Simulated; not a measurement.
# Energies of collinear orders in MnPt₃

MnPt₃ (space group Pm3̄m, No. 221), a = 3.900 Å. Several collinear patterns were run to self-consistency, and a Heisenberg model was made from the exchange couplings of one of them. Level: PBEsol.

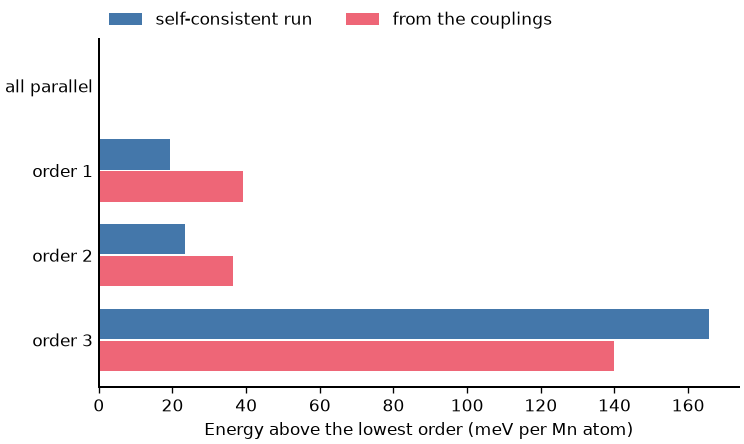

The table tells how many Mn neighbours at a given distance are antiparallel, for the strongest couplings that tell these orders apart (J in meV). Turning one neighbour from parallel to antiparallel adds 2J to the energy per atom. Other couplings, not listed, change the energies by up to 4.25 meV.

| order | of 6 at 3.90 Å (J = 8.80) | of 12 at 5.52 Å (J = −2.22) | of 8 at 6.75 Å (J = 2.06) | self-consistent (meV) | from couplings (meV) |
| --- | --- | --- | --- | --- | --- |
| all parallel | 0 | 0 | 0 | 0.00 | 0.00 |
| order 1 | 4 | 8 | 0 | 19.2 | 39.0 |
| order 2 | 2 | 8 | 8 | 23.5 | 36.4 |
| order 3 | 6 | 0 | 8 | 165.5 | 140.0 |

Of the four collinear orders, the one with all moments parallel is lowest. Order 3 costs the most, 165.5 meV. Other patterns weren't tried. A model of fixed couplings doesn't carry over well here: taken from small rotations in the lowest state, they are off by up to 25.6 meV. This is the order of the calculation; it isn't set against experiment here.

What the underlying runs cost (PBEsol, spin-polarised, MnPt3, cutoff 420 eV), all on 4 threads of Intel Xeon 6975P-C (Granite Rapids), shared host:

| run | atoms | k-mesh | wall time |
| --- | --- | --- | --- |
| SCF | 4 | 10×10×10 | 3.5 s |
| SCF | 8 | 5×10×10 | 3 s |
| SCF | 8 | 10×5×10 | 7.4 s |
| SCF | 8 | 10×10×5 | 7 s |
| SCF, exchange couplings and bands, from a saved state | 4 | 10×10×10 | 81 s |

Each time is that of one step. Some steps read the files of earlier runs, which need not all be listed here.
